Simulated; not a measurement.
CH5GaS2: molecular dynamics (part 1 of 2)

- system: CH5GaS2, SMILES [CH3][Ga]([SH])[SH]
- method: RKS revPBE-d4/def2-SVP

The geometry comes from this level: PBE0-D4/def2-TZVP. Figures and captions count atoms from 1; the log counts them from 0 in places.

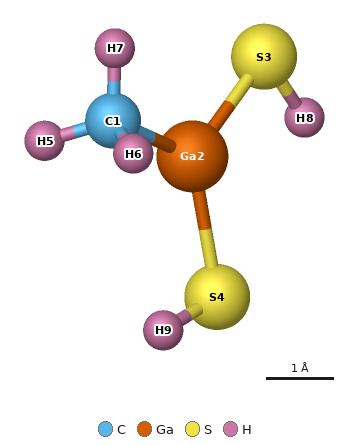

Fig. 1: The structure as given in the input (ball-and-stick view, seen at a tilt; atoms are numbered from 1 in the order of the input). Sticks mark near contacts. Bond lengths as drawn: C–Ga 1.96 Å, C–H 1.09 Å, Ga–S 2.20 to 2.21 Å and H–S 1.34 Å.

Input file
```yaml
crystal:
  periodic: [false, false, false]
  atoms:
    - {symbol: C, position_ang: [0.096139, 1.157377, -0.965677]}
    - {symbol: Ga, position_ang: [0.148490, -0.398470, 0.217696]}
    - {symbol: S, position_ang: [1.846550, -1.802116, 0.200163]}
    - {symbol: S, position_ang: [-1.452988, -0.895921, 1.652557]}
    - {symbol: H, position_ang: [-0.738164, 1.062976, -1.663892]}
    - {symbol: H, position_ang: [-0.051929, 2.068031, -0.382149]}
    - {symbol: H, position_ang: [1.022511, 1.245898, -1.533580]}
    - {symbol: H, position_ang: [1.339237, -2.601556, 1.152680]}
    - {symbol: H, position_ang: [-2.209845, 0.163781, 1.322191]}
basis:
  gaussian: {orbitals: def2-SVP}
hamiltonian: {xc: {name: revPBE}, dispersion: d4}
md: {timestep: 1 fs, n_steps: 30, ensemble: nvt_nose_hoover, temperature: 500, initial_velocities: maxwell_boltzmann, seed: 695}
```

Machine: 4 threads of Intel Xeon @ 2.50GHz, 15 GiB of memory available, shared host.

Run as:
```bash
dft run in.yaml --threads 4 --pin off --events-out ev --progress --plain --max-ram 10444MiB
```

What the program printed
```
Functional definition: revPBE
  name "revPBE"
  cite "Zhang & Yang, Phys. Rev. Lett. 80, 890 (1998) doi:10.1103/PhysRevLett.80.890"
  cite "Perdew, Burke & Ernzerhof, Phys. Rev. Lett. 77, 3865 (1996) doi:10.1103/PhysRevLett.77.3865"
  parameter kappa = 1.245
  parameter beta = 0.06672455060314922
  exchange = pbe_x(kappa = kappa, mu = beta*pi^2/3)
  correlation = pbe_c(beta = beta)
1213 factors; their error is unknown
mean field evaluation 1: about -75138.5948 eV, gradient 6.3e1 eV
mean field evaluation 2: about -75124.3340 eV, gradient 9.3e1 eV
mean field evaluation 4: about -75147.2307 eV, gradient 4.7e0 eV
mean field evaluation 8: about -75147.2967 eV, gradient 1.6e-1 eV
mean field evaluation 16: about -75147.2308 eV, gradient 1.4e-4 eV
mean field -75147.23083964 eV, -2761.6097967343 hartree, gradient 4.7e-5 eV, S^2 0.000000; 0 other end points of the search recorded, 0 dependent functions left out
the calculation of the forces begins
reference -75147.23088508 eV, -2761.6097984042 hartree; 37, 37 occupied and 70, 70 virtual orbitals, 1213 factors
md step     0: t =     0.00 fs  T =   500.0 K  F+E_penalty+E_count = -75147.79809348 eV  E_kin = 0.452410 eV  conserved = -75147.34568348 eV  (27 SCF iters)
these checks for a lower state are left out or cut short: starts, cluster_reference, orbital_swaps, neighbouring_geometries, increment
1213 factors; their error is unknown
mean field -75147.21339486 eV, -2761.6091556502 hartree, gradient 1.1e-5 eV, S^2 0.000000; 0 other end points of the search recorded, 0 dependent functions left out
the calculation of the forces begins
reference -75147.21344016 eV, -2761.6091573152 hartree; 37, 37 occupied and 70, 70 virtual orbitals, 1213 factors
md step     1: t =     1.00 fs  T =   483.0 K  F+E_penalty+E_count = -75147.78055112 eV  E_kin = 0.437047 eV  conserved = -75147.34350447 eV  (29 SCF iters, 3 dispersion substeps)
[... from here on the SCF iterations and repeated set-up lines of each step are left out, up to the last step ...]
md step     2: t =     2.00 fs  T =   442.7 K  F+E_penalty+E_count = -75147.74177274 eV  E_kin = 0.400583 eV  conserved = -75147.34119339 eV  (28 SCF iters, 3 dispersion substeps)
md step     3: t =     3.00 fs  T =   412.7 K  F+E_penalty+E_count = -75147.71467790 eV  E_kin = 0.373422 eV  conserved = -75147.34127145 eV  (29 SCF iters, 3 dispersion substeps)
md step     4: t =     4.00 fs  T =   396.2 K  F+E_penalty+E_count = -75147.70048828 eV  E_kin = 0.358447 eV  conserved = -75147.34208099 eV  (29 SCF iters, 3 dispersion substeps)
md step     5: t =     5.00 fs  T =   382.1 K  F+E_penalty+E_count = -75147.68790615 eV  E_kin = 0.345707 eV  conserved = -75147.34227674 eV  (29 SCF iters, 3 dispersion substeps)
md step     6: t =     6.00 fs  T =   365.5 K  F+E_penalty+E_count = -75147.67294639 eV  E_kin = 0.330730 eV  conserved = -75147.34234600 eV  (29 SCF iters, 3 dispersion substeps)
md step     7: t =     7.00 fs  T =   345.2 K  F+E_penalty+E_count = -75147.65473070 eV  E_kin = 0.312378 eV  conserved = -75147.34254875 eV  (29 SCF iters, 3 dispersion substeps)
md step     8: t =     8.00 fs  T =   320.7 K  F+E_penalty+E_count = -75147.63226791 eV  E_kin = 0.290220 eV  conserved = -75147.34232551 eV  (29 SCF iters, 3 dispersion substeps)
md step     9: t =     9.00 fs  T =   297.8 K  F+E_penalty+E_count = -75147.61083097 eV  E_kin = 0.269461 eV  conserved = -75147.34174340 eV  (29 SCF iters, 3 dispersion substeps)
md step    10: t =    10.00 fs  T =   285.5 K  F+E_penalty+E_count = -75147.59963920 eV  E_kin = 0.258329 eV  conserved = -75147.34179508 eV  (29 SCF iters, 3 dispersion substeps)
md step    11: t =    11.00 fs  T =   283.5 K  F+E_penalty+E_count = -75147.59842389 eV  E_kin = 0.256539 eV  conserved = -75147.34250062 eV  (29 SCF iters, 3 dispersion substeps)
md step    12: t =    12.00 fs  T =   282.8 K  F+E_penalty+E_count = -75147.59776421 eV  E_kin = 0.255857 eV  conserved = -75147.34267564 eV  (30 SCF iters, 3 dispersion substeps)
md step    13: t =    13.00 fs  T =   279.0 K  F+E_penalty+E_count = -75147.59399282 eV  E_kin = 0.252460 eV  conserved = -75147.34247572 eV  (28 SCF iters, 3 dispersion substeps)
md step    14: t =    14.00 fs  T =   272.4 K  F+E_penalty+E_count = -75147.58787911 eV  E_kin = 0.246441 eV  conserved = -75147.34257367 eV  (29 SCF iters, 3 dispersion substeps)
md step    15: t =    15.00 fs  T =   260.7 K  F+E_penalty+E_count = -75147.57694495 eV  E_kin = 0.235849 eV  conserved = -75147.34243989 eV  (29 SCF iters, 3 dispersion substeps)
md step    16: t =    16.00 fs  T =   245.5 K  F+E_penalty+E_count = -75147.56236514 eV  E_kin = 0.222142 eV  conserved = -75147.34178795 eV  (30 SCF iters, 3 dispersion substeps)
md step    17: t =    17.00 fs  T =   236.8 K  F+E_penalty+E_count = -75147.55345615 eV  E_kin = 0.214231 eV  conserved = -75147.34102241 eV  (30 SCF iters, 3 dispersion substeps)
md step    18: t =    18.00 fs  T =   246.6 K  F+E_penalty+E_count = -75147.56176135 eV  E_kin = 0.223086 eV  conserved = -75147.34072896 eV  (29 SCF iters, 3 dispersion substeps)
md step    19: t =    19.00 fs  T =   278.4 K  F+E_penalty+E_count = -75147.59115332 eV  E_kin = 0.251864 eV  conserved = -75147.34164537 eV  (30 SCF iters, 3 dispersion substeps)
md step    20: t =    20.00 fs  T =   316.0 K  F+E_penalty+E_count = -75147.62701610 eV  E_kin = 0.285956 eV  conserved = -75147.34378453 eV  (28 SCF iters, 3 dispersion substeps)
md step    21: t =    21.00 fs  T =   328.7 K  F+E_penalty+E_count = -75147.63907066 eV  E_kin = 0.297459 eV  conserved = -75147.34475660 eV  (28 SCF iters, 3 dispersion substeps)
md step    22: t =    22.00 fs  T =   307.5 K  F+E_penalty+E_count = -75147.61685013 eV  E_kin = 0.278211 eV  conserved = -75147.34222047 eV  (29 SCF iters, 3 dispersion substeps)
md step    23: t =    23.00 fs  T =   290.8 K  F+E_penalty+E_count = -75147.59846882 eV  E_kin = 0.263145 eV  conserved = -75147.33933754 eV  (28 SCF iters, 3 dispersion substeps)
md step    24: t =    24.00 fs  T =   317.8 K  F+E_penalty+E_count = -75147.62403384 eV  E_kin = 0.287564 eV  conserved = -75147.34094688 eV  (29 SCF iters, 3 dispersion substeps)
md step    25: t =    25.00 fs  T =   366.0 K  F+E_penalty+E_count = -75147.67074453 eV  E_kin = 0.331120 eV  conserved = -75147.34464597 eV  (28 SCF iters, 3 dispersion substeps)
md step    26: t =    26.00 fs  T =   380.9 K  F+E_penalty+E_count = -75147.68438765 eV  E_kin = 0.344678 eV  conserved = -75147.34534546 eV  (28 SCF iters, 3 dispersion substeps)
md step    27: t =    27.00 fs  T =   346.9 K  F+E_penalty+E_count = -75147.65077535 eV  E_kin = 0.313901 eV  conserved = -75147.34312571 eV  (28 SCF iters, 3 dispersion substeps)
md step    28: t =    28.00 fs  T =   294.2 K  F+E_penalty+E_count = -75147.60014286 eV  E_kin = 0.266179 eV  conserved = -75147.34077738 eV  (29 SCF iters, 3 dispersion substeps)
md step    29: t =    29.00 fs  T =   260.7 K  F+E_penalty+E_count = -75147.56831247 eV  E_kin = 0.235885 eV  conserved = -75147.33974929 eV  (29 SCF iters, 3 dispersion substeps)
these checks for a lower state are left out or cut short: starts, cluster_reference, orbital_swaps, neighbouring_geometries, increment
1213 factors; their error is unknown
mean field -75147.01922168 eV, -2761.6020199175 hartree, gradient 1.4e-5 eV, S^2 0.000000; 0 other end points of the search recorded, 0 dependent functions left out
the calculation of the forces begins
reference -75147.01926661 eV, -2761.6020215688 hartree; 37, 37 occupied and 70, 70 virtual orbitals, 1213 factors
1213 factors; their error is unknown
mean field evaluation 256: about -75147.0890 eV, gradient 1.4e-1 eV
mean field -75147.01922168 eV, -2761.6020199175 hartree, gradient 1.4e-5 eV, S^2 0.000000; 1 other end points of the search recorded, 0 dependent functions left out
the calculation of the forces begins
reference -75147.01926661 eV, -2761.6020215688 hartree; 37, 37 occupied and 70, 70 virtual orbitals, 1213 factors
md step    30: t =    30.00 fs  T =   264.0 K  F+E_penalty+E_count = -75147.57157236 eV  E_kin = 0.238914 eV  conserved = -75147.34048456 eV  (29 SCF iters, 3 dispersion substeps)
```

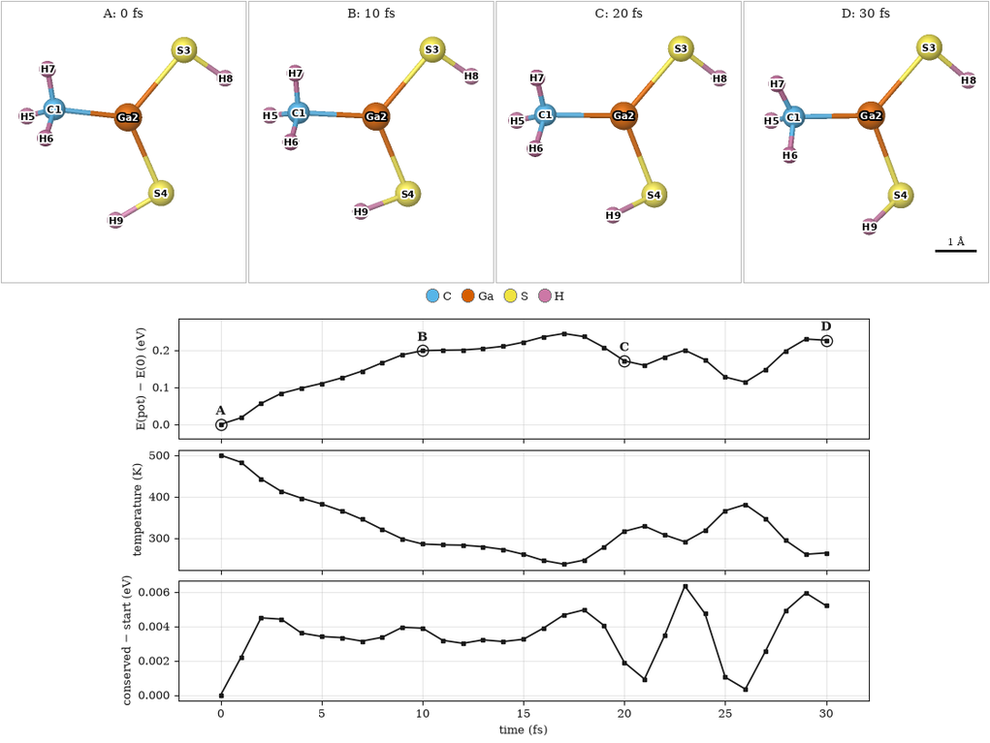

Fig. 2: Frames of the molecular dynamics (ball-and-stick, seen at a tilt) above the curves, on which the letters mark them. The trajectory kept here has 31 frames over 30 fs. The temperature starts at 500 K, ranges from 237 to 500 K and averages 296 K over the second half. The potential energy ends 0.227 eV above its first value. The conserved quantity stays within 0.0063 eV. After an unweighted best fit of the last frame on the first, the root-mean-square displacement is 0.27 Å, and H9 has moved furthest (0.44 Å).

```
Total energy: -75147.57161729 eV, -2761.6223200821 hartree
Atom 0 at    -0.074598     1.255615    -0.908303 Å, force    -1.482581    -0.589986     0.562901 eV/Å
Atom 1 at     0.182065    -0.430696     0.195377 Å, force     0.070257     0.798255    -0.189229 eV/Å
Atom 2 at     1.922056    -1.856480     0.219836 Å, force    -1.086044    -0.723489     0.877768 eV/Å
Atom 3 at    -1.517148    -0.824082     1.635126 Å, force     0.098363    -0.263419     0.147643 eV/Å
Atom 4 at    -0.901070     0.948474    -1.638803 Å, force     0.552046     0.480810     0.702983 eV/Å
Atom 5 at    -0.462200     2.041120    -0.179814 Å, force     0.166051    -0.589364    -0.706838 eV/Å
Atom 6 at     0.738600     1.666476    -1.494854 Å, force     0.784685     0.129517    -0.261136 eV/Å
Atom 7 at     1.220649    -2.689472     1.151642 Å, force     0.791190     0.782796    -0.883076 eV/Å
Atom 8 at    -1.882935     0.475225     1.845877 Å, force     0.106032    -0.025120    -0.251017 eV/Å
Dipole moment:    -0.080265     0.286004    -0.103072 e Å
```

Trajectory as extended XYZ (Å, eV, eV/Å), 31 frames, from step=0 to step=30
```
9
Properties=species:S:1:pos:R:3:forces:R:3 step=0 time_fs=0.0 energy=-75147.79809 temperature=500.0
C     0.0961    1.1574   -0.9657    0.0227  -0.2212   0.1599
Ga    0.1485   -0.3985    0.2177   -0.0122   0.0973  -0.0658
S     1.8465   -1.8021    0.2002    0.4863   0.0602  -0.3633
S    -1.4530   -0.8959    1.6526    0.0070  -0.5068   0.3892
H    -0.7382    1.0630   -1.6639   -0.4384  -0.0539  -0.3647
H    -0.0519    2.0680   -0.3821   -0.0771   0.4766   0.3110
H     1.0225    1.2459   -1.5336    0.4952   0.0451  -0.3018
H     1.3392   -2.6016    1.1527   -0.1934  -0.3041   0.3617
H    -2.2098    0.1638    1.3222   -0.2901   0.4068  -0.1263
9
Properties=species:S:1:pos:R:3:forces:R:3 step=1 time_fs=1.0 energy=-75147.78055 temperature=483.0
C     0.0826    1.1666   -0.9655    1.1282  -0.5767  -0.0456
Ga    0.1502   -0.4007    0.2177   -0.0434   0.1560  -0.1155
S     1.8479   -1.8024    0.2007    0.2081  -0.4474   0.2007
S    -1.4549   -0.8943    1.6518    0.1468  -0.6712   0.4123
H    -0.7255    1.0654   -1.6733   -0.8234  -0.0595  -0.6157
H    -0.0518    2.0662   -0.3801   -0.1708   0.7747   0.4610
H     1.0331    1.2489   -1.5368   -0.0961   0.0096   0.0840
H     1.3262   -2.6277    1.1705    0.1124   0.2052  -0.2246
H    -2.1595    0.1880    1.3167   -0.4618   0.6092  -0.1565
9
Properties=species:S:1:pos:R:3:forces:R:3 step=2 time_fs=2.0 energy=-75147.74177 temperature=442.7
C     0.0699    1.1754   -0.9653    1.7783  -0.7072  -0.2333
Ga    0.1519   -0.4029    0.2178   -0.0784   0.2103  -0.1625
S     1.8493   -1.8028    0.2012   -0.0003  -0.8432   0.6225
S    -1.4568   -0.8929    1.6512    0.1335  -0.6168   0.3685
H    -0.7208    1.0673   -1.6885   -0.9048  -0.0272  -0.6194
H    -0.0532    2.0717   -0.3736   -0.2199   0.7926   0.4266
H     1.0428    1.2520   -1.5391   -0.5778  -0.0040   0.3842
H     1.3143   -2.6518    1.1863    0.3476   0.6023  -0.6676
H    -2.1136    0.2180    1.3096   -0.4783   0.5933  -0.1190
9
Properties=species:S:1:pos:R:3:forces:R:3 step=3 time_fs=3.0 energy=-75147.71468 temperature=412.7
C     0.0586    1.1836   -0.9653    1.8597  -0.6129  -0.3840
Ga    0.1536   -0.4051    0.2178   -0.1190   0.2636  -0.2067
S     1.8508   -1.8035    0.2020   -0.1160  -1.0863   0.8626
S    -1.4586   -0.8917    1.6507    0.0004  -0.3379   0.2591
H    -0.7247    1.0689   -1.7098   -0.6680   0.0477  -0.3334
H    -0.0568    2.0849   -0.3631   -0.2303   0.5222   0.2036
H     1.0470    1.2551   -1.5378   -0.8438   0.0063   0.5401
H     1.3057   -2.6702    1.1956    0.4882   0.8464  -0.9268
H    -2.0723    0.2538    1.3015   -0.3711   0.3508  -0.0147
9
Properties=species:S:1:pos:R:3:forces:R:3 step=4 time_fs=4.0 energy=-75147.70049 temperature=396.2
C     0.0489    1.1913   -0.9657    1.5121  -0.3987  -0.4602
Ga    0.1553   -0.4072    0.2177   -0.1658   0.3186  -0.2483
S     1.8522   -1.8044    0.2030   -0.1398  -1.1744   0.9257
S    -1.4605   -0.8906    1.6503   -0.1766   0.0772   0.1133
H    -0.7350    1.0710   -1.7342   -0.2615   0.1422   0.1219
H    -0.0626    2.1030   -0.3506   -0.2195   0.0954  -0.1162
H     1.0431    1.2582   -1.5314   -0.8678   0.0359   0.5432
H     1.3018   -2.6804    1.1960    0.5338   0.9354  -1.0065
H    -2.0345    0.2929    1.2932   -0.2149  -0.0316   0.1271
9
Properties=species:S:1:pos:R:3:forces:R:3 step=5 time_fs=5.0 energy=-75147.68791 temperature=382.1
C     0.0404    1.1986   -0.9664    0.9339  -0.1933  -0.4108
Ga    0.1570   -0.4093    0.2177   -0.2165   0.3761  -0.2883
S     1.8535   -1.8058    0.2043   -0.0741  -1.1085   0.8196
S    -1.4624   -0.8895    1.6499   -0.3281   0.5065  -0.0308
H    -0.7478    1.0744   -1.7574    0.1334   0.2227   0.5687
H    -0.0705    2.1220   -0.3392   -0.2033  -0.3207  -0.4150
H     1.0309    1.2617   -1.5197   -0.6522   0.0792   0.4027
H     1.3030   -2.6818    1.1869    0.4857   0.8712  -0.9142
H    -1.9988    0.3316    1.2861   -0.0787  -0.4331   0.2680
9
Properties=species:S:1:pos:R:3:forces:R:3 step=6 time_fs=6.0 energy=-75147.67295 temperature=365.5
C     0.0326    1.2059   -0.9674    0.2716  -0.0835  -0.2147
Ga    0.1586   -0.4113    0.2176   -0.2672   0.4350  -0.3275
S     1.8548   -1.8075    0.2058    0.0842  -0.8815   0.5420
S    -1.4644   -0.8882    1.6495   -0.4177   0.8550  -0.1449
H    -0.7594    1.0800   -1.7752    0.4027   0.2664   0.8812
H    -0.0803    2.1380   -0.3318   -0.1904  -0.6104  -0.6104
H     1.0124    1.2659   -1.5042   -0.2232   0.1303   0.1419
H     1.3088   -2.6747    1.1689    0.3394   0.6471  -0.6475
H    -1.9638    0.3663    1.2816    0.0005  -0.7584   0.3798
9
Properties=species:S:1:pos:R:3:forces:R:3 step=7 time_fs=7.0 energy=-75147.65473 temperature=345.2
C     0.0250    1.2130   -0.9686   -0.3421  -0.1047   0.0913
Ga    0.1602   -0.4133    0.2174   -0.3129   0.4932  -0.3667
S     1.8562   -1.8094    0.2075    0.3379  -0.4895   0.0939
S    -1.4665   -0.8867    1.6491   -0.4384   1.0700  -0.2150
H    -0.7671    1.0881   -1.7845    0.5026   0.2643   1.0027
H    -0.0920    2.1482   -0.3302   -0.1849  -0.7200  -0.6645
H     0.9918    1.2714   -1.4873    0.3313   0.1812  -0.1826
H     1.3179   -2.6615    1.1448    0.0917   0.2597  -0.2075
H    -1.9288    0.3937    1.2807    0.0148  -0.9541   0.4484
9
Properties=species:S:1:pos:R:3:forces:R:3 step=8 time_fs=8.0 energy=-75147.63227 temperature=320.7
C     0.0172    1.2201   -0.9697   -0.7107  -0.2593   0.4110
Ga    0.1618   -0.4152    0.2172   -0.3503   0.5480  -0.4059
S     1.8576   -1.8115    0.2093    0.6663   0.0318  -0.4814
S    -1.4687   -0.8848    1.6486   -0.3975   1.1292  -0.2374
H    -0.7699    1.0988   -1.7843    0.4240   0.2155   0.9151
H    -0.1054    2.1514   -0.3350   -0.1893  -0.6338  -0.5675
H     0.9744    1.2786   -1.4722    0.8238   0.2205  -0.4658
H     1.3278   -2.6458    1.1187   -0.2369  -0.2551   0.3622
H    -1.8937    0.4119    1.2841   -0.0295  -0.9968   0.4697
```

Time and hardware: the run behind this (9 atoms in its input) took 34 s on 4 threads of Intel Xeon Platinum 8175M. The machine was shared, so the time is rough. The program was a development build.
